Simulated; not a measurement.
# How the atoms of MgO vibrate

MgO (space group P6₃mc, No. 186). The arrows show how the atoms move in three of the vibrations at the zone centre; half a period later all arrows turn round. Modes computed with PBEsol by linear response (a plane-wave cutoff of 420 eV and 9 × 9 × 6 k-points), at the computed lattice constants.

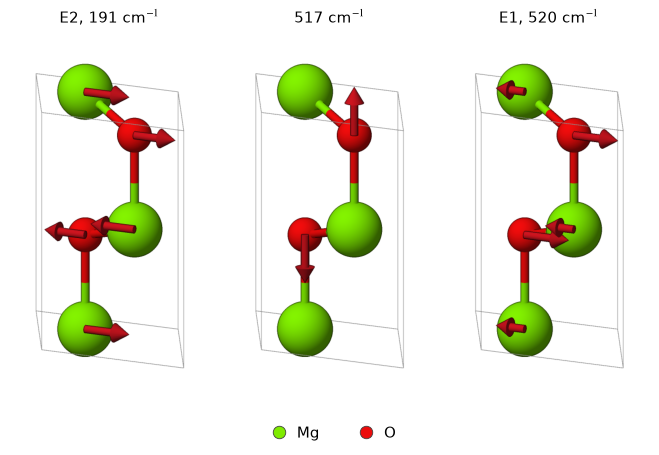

- The E2 mode at 191 cm⁻¹ is twofold, so the motion can also point elsewhere; in it Mg has 64 % of the kinetic energy. It absorbs no infrared light.
- The mode at 517 cm⁻¹: O has 100 % of the kinetic energy. It absorbs no infrared light.
- The E1 mode at 520 cm⁻¹ is twofold, so the motion can also point elsewhere; in it O has 60 % of the kinetic energy. It absorbs infrared light.
- For polar vibrations these are the transverse frequencies; the longitudinal partner, which the crystal's own electric field lifts, lies higher.

Away from the zone centre this structure has imaginary frequencies with PBEsol, so it isn't stable at this level.

This is not the usual form of MgO, which has the space group Fm3̄m.

Measured cost: 42 s on 4 threads of Arm Neoverse V1, shared host (DFPT phonons, PBEsol, MgO, 4 atoms, k-mesh 9×9×6, cutoff 420 eV).
